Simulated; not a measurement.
The system is GdPd, space group Cmcm.

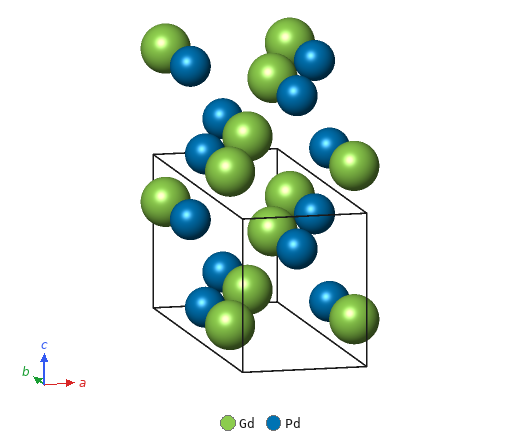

The structure (gadolinium green, palladium blue). 1×1×2 conventional cells are drawn. Some periodic images of atoms are drawn too.

Symmetry: Cmcm, No. 63, orthorhombic system. The conventional cell has a = 3.736 Å, b = 10.550 Å, c = 4.548 Å, α = 90.00°, β = 90.00°, γ = 90.00°. Gd has 7 Pd at 2.90 to 3.02 Å nearest. Nearest to Pd lie 2 Pd at 2.90 Å and 7 Gd at 2.90 to 3.02 Å. Farther neighbours are not listed.

```xyz
4
Lattice="1.8680 -5.2750 0.0000 1.8680 5.2750 0.0000 0.0000 0.0000 4.5480" Properties=species:S:1:pos:R:3 pbc="T T T"
Gd    1.8680   -3.7980    1.1370
Gd    1.8680    3.7980    3.4110
Pd    1.8680   -0.8968    1.1370
Pd    1.8680    0.8967    3.4110
```

Level of theory: PBE with U = 6 eV on Gd f; plane-wave spin-polarised DFT, collinear, default PAW files, self-consistent single point. Run with cutoff 420 eV, 10×10×8 k-mesh, Fermi-Dirac occupations, smearing width 0.15 eV, search for lower states off, initial order ferro ++, supercell matrix ([1, 0, 0], [0, 1, 0], [0, 0, 1]), starting moments 7 7 0 0 μB. The run is spin-polarised. Functional: PBE with U = 6 eV on Gd f. The cell is a database entry; whether it is the phase that this substance takes at low temperature was not checked, so the results belong to this structure alone. The program's own search for lower states was off in the run that this rests on. The 4f shell is half filled, so it carries no orbital moment to first order.

Question: Predict the site moment.

By Hund's rule a half-filled 4f shell holds seven parallel spins, so Gd carries about 7 μB. The site moments add up to 14.13 μB, near the cell's 14.64 μB; the rest lies between the atoms. Symmetry leaves 2 kinds of site among the 4 atoms, and equivalent atoms carry values of equal size. Of the site moment by atom, the largest in size is 7.10 μB, on Gd1.

Site moment by atom:

| atom | site moment (μB) |
| --- | --- |
| Gd1 | 7.10 |
| Gd2 | 7.10 |
| Pd3 | -0.03 |
| Pd4 | -0.03 |

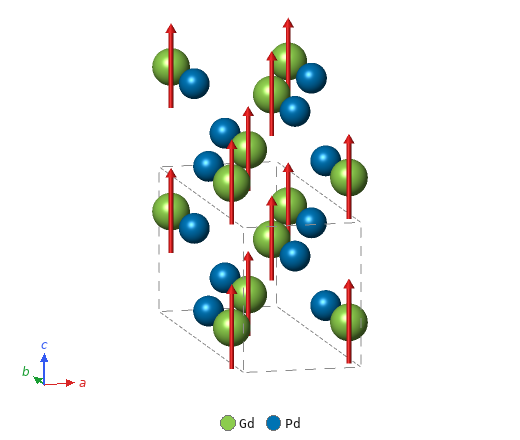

Site moment as arrows, the longest 7.10 μB. Up and down stand for the sign. Arrows give size and sign along the axis of quantisation, drawn up and down the page. 1×1×2 conventional cells are drawn.

Cost of the run (SCF, PBE+U, spin-polarised, GdPd, 4 atoms, k-mesh 10×10×8, cutoff 420 eV): 87 s of wall time on 2 threads of Arm Neoverse V2, shared host.

[Logs and program files are shortened in this print: banners, set-up blocks, solver, clock and traceback lines can be left out without a mark of their own.]

[Logs are printed without paths, hosts, clocks, repeated set-up lines and the standing remarks that a program may print on its own settings, such as how far it seeks lower states.]

[Hosts, paths, dates, database ids (printed as entryN), source tags and the programs' standing remarks are cut or masked in the printed files.]

[Where a cell is said to come from a database of computed structures, the database is the Materials Project.]
